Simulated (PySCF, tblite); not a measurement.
# C3H6: changes of charge

Wanted: changes of charge for C3H6 (`C=CC`).

Programs: tblite 0.8.0 and PySCF 2.14.0, with routines of our own; each step states its level. All values are computed. Atoms count from 0.

**What is known from experiment.**

These values are infrared band positions of propene formed by reaction, either in the gas phase or isolated in solid argon.

In the gas phase, propene produced from 2-propanol over heated alumina absorbs at 3092, 1652 and 920 cm⁻¹, alongside acetone [3]. The first two fit the antisymmetric =CH₂ stretch and the C=C stretch, and are the clearest to compare. The 920 cm⁻¹ band is less selective, because the =CH₂ wag and a skeletal mode with C–C stretching character lie close together there.

In argon at 4 K, propene from the pyrolysis of 2-cyclopentenone shows bands at 998 and 1044 cm⁻¹, identified by their match with literature spectra [2]. They probably correspond to the vinyl C–H out-of-plane bend and a methyl rock.

A band at 1027 cm⁻¹, seen in argon at 3.5 K after 254 nm irradiation, was assigned to a CC wagging mode of propene [1]. This is unusual, since the vinyl wagging modes normally lie near 990 and 910 cm⁻¹, and the assignment is doubtful as a benchmark.

Harmonic calculations should lie above the observed fundamentals through anharmonicity, by roughly 4–5% for the C–H stretch and 2% for the C=C stretch.

Sources

[1] "The enol of isobutyric acid" (2024, doi:10.1039/d4cc01140f)
[2] "Thermal Decomposition of 2-Cyclopentenone" (2024, doi:10.1021/acs.jpca.4c05532)
[3] "Na-Influenced Bulk and Surface Properties of the So-Called Iota(ι)-Alumina: Spectroscopy and Microscopy Studies" (2021, doi:10.3389/fchem.2021.633877)

The runs below aren't set against these values.

### Step 1. The system as given

9 atoms, charge 0, multiplicity 1; geometry from: start built from the parent or by distance geometry.

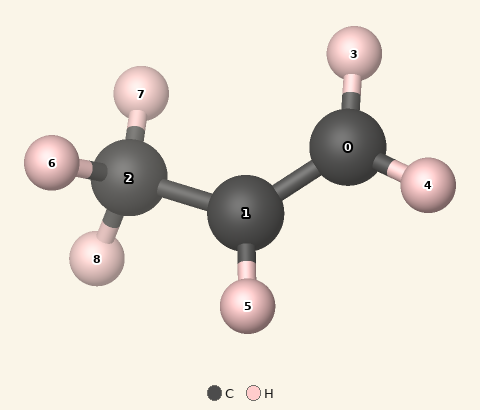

The starting geometry (carbon dark grey, hydrogen pink).

### Step 2. Optimising the geometry with GFN2-xTB

The job: settings as JSON, then the geometry in Å.

```
{"job": {"kind": "relax", "xc": "GFN2-xTB", "basis": "xTB"}, "charge": 0, "multiplicity": 1}
C      1.338600     0.105900    -0.278400
C      0.269300    -0.125700     0.457500
C     -1.111300     0.008700     0.024300
H      1.288200     0.463700    -1.323800
H      2.309500    -0.034500     0.173600
H      0.417000    -0.473700     1.503300
H     -1.679900     0.836200     0.548700
H     -1.161600     0.154800    -1.075700
H     -1.642600    -0.923400     0.347300
```

Run with:

```sh
$ OMP_NUM_THREADS=1 python redox_run.py task.json out
```

This one command runs all jobs of the session in turn.

The log of the run:

```text
step      E/eV     max force
  0    -256.79198    1.912
  1    -256.87630    0.541
  2    -256.89539    0.377
  3    -256.91204    0.344
  4    -256.91737    0.312
  5    -256.92257    0.209
  6    -256.92669    0.182
  7    -256.92855    0.105
  8    -256.92946    0.081
  9    -256.93037    0.119
 10    -256.93124    0.119
 11    -256.93196    0.070
 12    -256.93246    0.063
 13    -256.93288    0.073
 14    -256.93332    0.083
 15    -256.93366    0.050
 16    -256.93386    0.042
 17    -256.93402    0.041
 18    -256.93417    0.051
 19    -256.93430    0.035
 20    -256.93439    0.024
 21    -256.93445    0.021
 22    -256.93452    0.035
 23    -256.93461    0.038
 24    -256.93470    0.028
 25    -256.93478    0.031
 26    -256.93486    0.035
 27    -256.93501    0.052
 28    -256.93526    0.069
 29    -256.93558    0.066
 30    -256.93584    0.046
 31    -256.93603    0.036
 32    -256.93617    0.038
 33    -256.93629    0.041
 34    -256.93639    0.036
 35    -256.93647    0.028
 36    -256.93656    0.034
 37    -256.93669    0.041
 38    -256.93684    0.040
 39    -256.93695    0.028
 40    -256.93700    0.027
 41    -256.93704    0.025
 42    -256.93708    0.022
 43    -256.93711    0.017
 44    -256.93712    0.007
```

Relaxation path: (not every step is listed)

```
step  energy from step 0 (eV)  largest force (eV/Å)
   0                   0.0000                1.9120
   1                  -0.0843                0.5414
   2                  -0.1034                0.3765
   3                  -0.1201                0.3440
   4                  -0.1254                0.3117
   5                  -0.1306                0.2095
   6                  -0.1347                0.1823
   7                  -0.1366                0.1047
   8                  -0.1375                0.0807
  11                  -0.1400                0.0705
  14                  -0.1413                0.0830
  17                  -0.1420                0.0406
  20                  -0.1424                0.0244
  23                  -0.1426                0.0383
  26                  -0.1429                0.0354
  29                  -0.1436                0.0665
  32                  -0.1442                0.0375
  35                  -0.1445                0.0280
  38                  -0.1449                0.0399
  39                  -0.1450                0.0281
  40                  -0.1450                0.0269
  41                  -0.1451                0.0252
  42                  -0.1451                0.0221
  43                  -0.1451                0.0171
  44                  -0.1451                0.0075
```

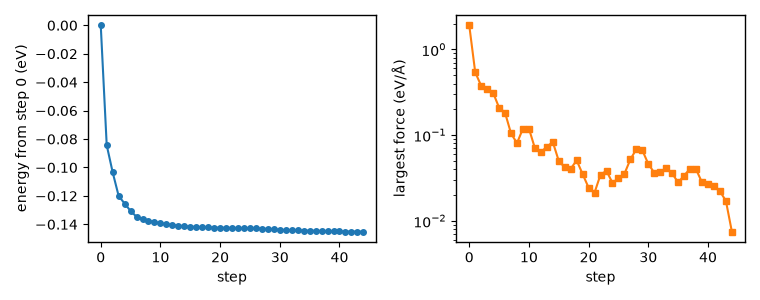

Energy and largest force along the relaxation.

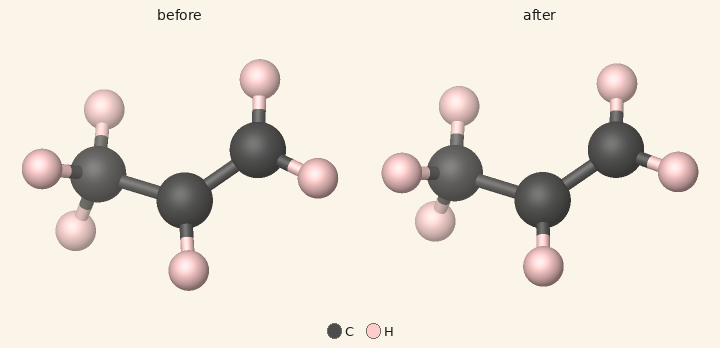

The geometry before (left) and after (right).

Close pairs (by a distance rule), those that changed most:

```
 bond  before (Å)  after (Å)  change (Å)
C2–H6       1.133      1.090      -0.043
C1–C2       1.453      1.492      +0.039
C2–H8       1.120      1.090      -0.030
C1–H5       1.112      1.083      -0.029
C0–H3       1.106      1.078      -0.028
C2–H7       1.111      1.087      -0.024
C0–H4       1.080      1.077      -0.003
C0–C1       1.319      1.319      +0.001
```

The end geometry stands in the next job.

### Step 3. Vibrational analysis with GFN2-xTB

The job: settings as JSON, then the geometry in Å.

```
{"job": {"kind": "ir", "xc": "GFN2-xTB", "basis": "xTB"}, "charge": 0, "multiplicity": 1}
C      1.343552     0.085291    -0.263969
C      0.284515    -0.109328     0.498289
C     -1.127830    -0.002966     0.029663
H      1.250139     0.341593    -1.306944
H      2.346885    -0.002176     0.116590
H      0.405439    -0.366621     1.543245
H     -1.656766     0.760125     0.600496
H     -1.171587     0.254598    -1.025771
H     -1.647223    -0.948530     0.185280
```

The log of the run:

```text
mode    cm-1     km/mol
  1     167.4      0.63
  2     425.1      0.72
  3     581.2      3.01
  4     893.5     15.90
  5     934.3      0.50
  6     977.8     12.55
  7    1015.5     15.86
  8    1050.0      0.30
  9    1170.2      4.88
 10    1290.9      2.51
 11    1396.3      1.17
 12    1420.6      7.64
 13    1478.1      4.62
 14    1486.2      5.50
 15    1726.8     17.87
 16    2997.3     31.62
 17    3011.8     28.83
 18    3038.5      3.31
 19    3052.9     69.03
 20    3097.3     28.38
 21    3124.9     60.70
ZPE 205.378  H(298)-E 218.799  G(298)-E 139.416 kJ/mol  S 266.25 J/(mol K)
```

Which atoms move in the most intense modes:

```
cm⁻¹  km/mol                      atoms
 894    15.9  H4 52 %, C0 22 %, H3 13 %
1016    15.9           H5 36 %, H3 32 %
1727    17.9           C1 51 %, C0 40 %
2997    31.6           H8 47 %, H6 44 %
3012    28.8           H6 49 %, H8 46 %
3053    69.0           H5 72 %, H7 19 %
3097    28.4           H3 71 %, H4 24 %
3125    60.7           H4 68 %, H3 21 %
```

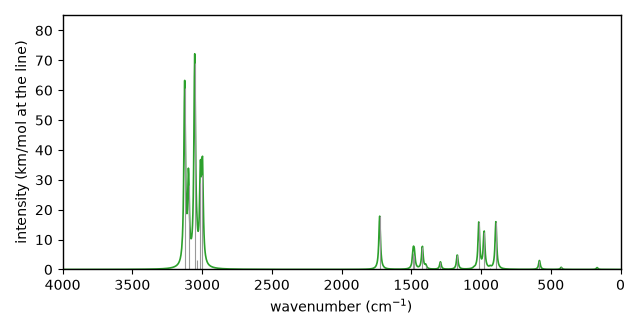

The infrared spectrum from these modes, unscaled. Lines are broadened to a width of 14 cm⁻¹ (Lorentzian).

### Step 4. Geometry optimisation at PBE0-D3(BJ)/def2-SVP

Settings changed since step 3:

```diff
@@ -1,2 +1,2 @@
-{"job": {"kind": "ir", "xc": "GFN2-xTB", "basis": "xTB"}, "charge": 0, "multiplicity": 1}
+{"job": {"xc": "PBE0", "basis": "def2-SVP", "d3": "d3bj", "grid": 1, "kind": "geom"}, "charge": 0, "multiplicity": 1}
 C      1.343552     0.085291    -0.263969
```

The log of the run:

```text
step   0  E = -117.67191536  max force = 0.015734
step   1  E = -117.67318542  max force = 0.002418
step   2  E = -117.67319635  max force = 0.000169
optimisation converged
```

Run time: 3.1 s. Hardware: 1 thread of Arm Neoverse V2, shared host.

The steps of the relaxation:

```
step  energy from step 0 (eV)  largest force component (eV/Å)
   0                   0.0000                          0.8091
   1                  -0.0346                          0.1243
   2                  -0.0349                          0.0087
```

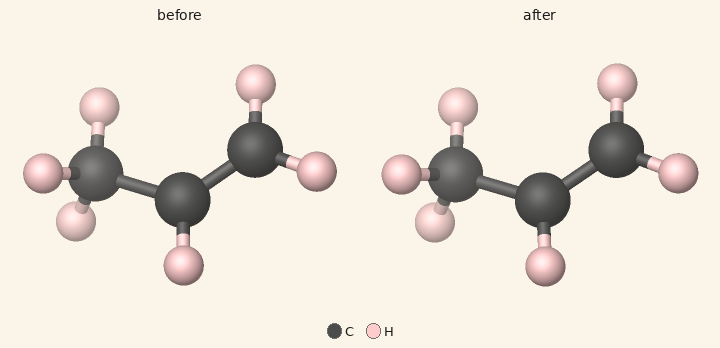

The geometry before (left) and after (right).

Close pairs (by a distance rule), those that changed most:

```
 bond  before (Å)  after (Å)  change (Å)
C0–H3       1.078      1.095      +0.017
C0–H4       1.077      1.093      +0.017
C1–H5       1.083      1.098      +0.015
C0–C1       1.319      1.334      +0.015
C2–H6       1.090      1.103      +0.013
C2–H8       1.090      1.103      +0.013
C2–H7       1.087      1.100      +0.013
C1–C2       1.492      1.493      +0.001
```

The final coordinates are the input of the step that follows.

```
                         at the end point                 value
  point group (found at 0.08 Å tolerance)                    Cs
rotational constants (GHz, main isotopes)  46.715, 9.278, 8.132
                        dipole moment (D)                  0.42
```

### Step 5. Harmonic vibrations (C3H6): PBE0-D3(BJ)/def2-SVP

The job: settings as JSON, then the geometry in Å.

```
{"job": {"xc": "PBE0", "basis": "def2-SVP", "d3": "d3bj", "grid": 2, "kind": "hessian"}, "charge": 0, "multiplicity": 1}
C      1.359450     0.089744    -0.267950
C      0.282224    -0.107817     0.493339
C     -1.133897    -0.006241     0.032615
H      1.269466     0.350766    -1.327903
H      2.370790    -0.001792     0.137199
H      0.428590    -0.367665     1.549922
H     -1.684220     0.758100     0.606771
H     -1.197152     0.254715    -1.034220
H     -1.670809    -0.957404     0.186478
```

The log of the run:

```text
coarse grid: 6984 points
cycle   1  E = -117.6313590845  dE =  6.235e-02  |g| = 2.847e-01  |ddm| = 2.794e+00
cycle   2  E = -117.6322092100  dE = -8.501e-04  |g| = 2.875e-01  |ddm| = 5.884e-01
cycle   3  E = -117.6551840141  dE = -2.297e-02  |g| = 1.170e-02  |ddm| = 2.915e-01
cycle   4  E = -117.6551848695  dE = -8.554e-07  |g| = 1.181e-02  |ddm| = 2.194e-02
cycle   5  E = -117.6552200864  dE = -3.522e-05  |g| = 3.143e-03  |ddm| = 1.273e-02
cycle   6  E = -117.6552225883  dE = -2.502e-06  |g| = 2.820e-04  |ddm| = 2.815e-03
final grid: 65856 points
cycle   7  E = -117.6731959591  dE = -1.307e-05  |g| = 5.458e-03  |ddm| = 1.620e-02
cycle   8  E = -117.6731951204  dE =  8.387e-07  |g| = 5.786e-03  |ddm| = 1.063e-02
cycle   9  E = -117.6732042426  dE = -9.122e-06  |g| = 5.590e-04  |ddm| = 5.609e-03
cycle  10  E = -117.6732043229  dE = -8.025e-08  |g| = 1.140e-04  |ddm| = 5.637e-04
cycle  11  E = -117.6732043262  dE = -3.362e-09  |g| = 1.864e-05  |ddm| = 1.185e-04
cycle  12  E = -117.6732043263  dE = -8.160e-11  |g| = 6.736e-06  |ddm| = 2.478e-05
converged SCF energy = -117.6732043263

mode    cm-1
  1     207.8
  2     423.5
  3     590.7
  4     932.5
  5     940.1
  6     945.5
  7    1026.5
  8    1059.3
  9    1184.1
 10    1309.9
 11    1381.7
 12    1426.0
 13    1449.0
 14    1461.6
 15    1748.4
 16    3043.3
 17    3120.4
 18    3148.5
 19    3155.2
 20    3167.9
 21    3257.7
ZPE 209.226  H(298)-E 222.449  G(298)-E 143.524 kJ/mol  S 264.72 J/(mol K)
```

It took 32 s on 1 thread of Arm Neoverse V2, shared host; peak memory 1.1 GiB.

Zero-point energy 209.23 kJ/mol (xTB gave 205.38).

### Step 6. Single point (C3H6): wB97X-D3(BJ)/ma-def2-TZVP

Geometry: PBE0-D3(BJ)/def2-SVP.

Settings changed since step 5:

```diff
@@ -1,2 +1,2 @@
-{"job": {"xc": "PBE0", "basis": "def2-SVP", "d3": "d3bj", "grid": 2, "kind": "hessian"}, "charge": 0, "multiplicity": 1}
+{"job": {"kind": "sp", "xc": "wB97X", "basis": "ma-def2-TZVP", "d3": "d3bj", "grid": 2}, "charge": 0, "multiplicity": 1}
 C      1.359450     0.089744    -0.267950
```

The log of the run:

```text
coarse grid: 6984 points
cycle   1  E = -118.0131145606  dE =  1.781e-01  |g| = 1.899e-01  |ddm| = 1.922e+00
cycle   2  E = -118.0220170422  dE = -8.902e-03  |g| = 9.635e-02  |ddm| = 2.253e-01
cycle   3  E = -118.0241797168  dE = -2.163e-03  |g| = 2.580e-02  |ddm| = 7.606e-02
cycle   4  E = -118.0243660203  dE = -1.863e-04  |g| = 9.143e-03  |ddm| = 2.884e-02
cycle   5  E = -118.0243864539  dE = -2.043e-05  |g| = 2.007e-03  |ddm| = 7.249e-03
cycle   6  E = -118.0243880487  dE = -1.595e-06  |g| = 3.441e-04  |ddm| = 2.966e-03
final grid: 65856 points
cycle   7  E = -118.0143234537  dE = -2.511e-05  |g| = 2.050e-03  |ddm| = 3.076e-02
cycle   8  E = -118.0143241709  dE = -7.172e-07  |g| = 1.222e-03  |ddm| = 3.041e-03
cycle   9  E = -118.0143245142  dE = -3.433e-07  |g| = 1.749e-04  |ddm| = 8.339e-04
cycle  10  E = -118.0143245221  dE = -7.850e-09  |g| = 9.803e-05  |ddm| = 2.756e-04
converged SCF energy = -118.0143245221
```

It took 2.3 s on 1 thread of Arm Neoverse V2, shared host; peak memory 0.56 GiB.

### Step 7. Single point (C₃H₆+ (doublet)): wB97X-D3(BJ)/ma-def2-TZVP

Geometry: PBE0-D3(BJ)/def2-SVP, that of another charge or spin state.

Settings changed since step 6:

```diff
@@ -1,2 +1,2 @@
-{"job": {"kind": "sp", "xc": "wB97X", "basis": "ma-def2-TZVP", "d3": "d3bj", "grid": 2}, "charge": 0, "multiplicity": 1}
+{"job": {"kind": "sp", "xc": "wB97X", "basis": "ma-def2-TZVP", "d3": "d3bj", "grid": 2}, "charge": 1, "multiplicity": 2}
 C      1.359450     0.089744    -0.267950
```

The log of the run:

```text
final grid: 65856 points
cycle   1  E = -117.6377596507  dE = -3.206e-02  |g| = 1.805e-01  |ddm| = 3.236e-01
cycle   2  E = -117.6473011263  dE = -9.541e-03  |g| = 1.161e-01  |ddm| = 1.862e-01
cycle   3  E = -117.6538937029  dE = -6.593e-03  |g| = 8.567e-03  |ddm| = 7.306e-02
cycle   4  E = -117.6539746647  dE = -8.096e-05  |g| = 4.678e-03  |ddm| = 9.235e-03
cycle   5  E = -117.6540107211  dE = -3.606e-05  |g| = 1.417e-03  |ddm| = 7.673e-03
cycle   6  E = -117.6540181620  dE = -7.441e-06  |g| = 4.770e-04  |ddm| = 3.447e-03
cycle   7  E = -117.6540188054  dE = -6.434e-07  |g| = 1.425e-04  |ddm| = 1.106e-03
cycle   8  E = -117.6540188540  dE = -4.867e-08  |g| = 5.204e-05  |ddm| = 3.147e-04
cycle   9  E = -117.6540188582  dE = -4.135e-09  |g| = 2.212e-05  |ddm| = 8.668e-05
converged SCF energy = -117.6540188582
```

Wall time 4.9 s (1 thread of Arm Neoverse V2, shared host); peak memory 0.57 GiB.

[end of part 1 of 3]
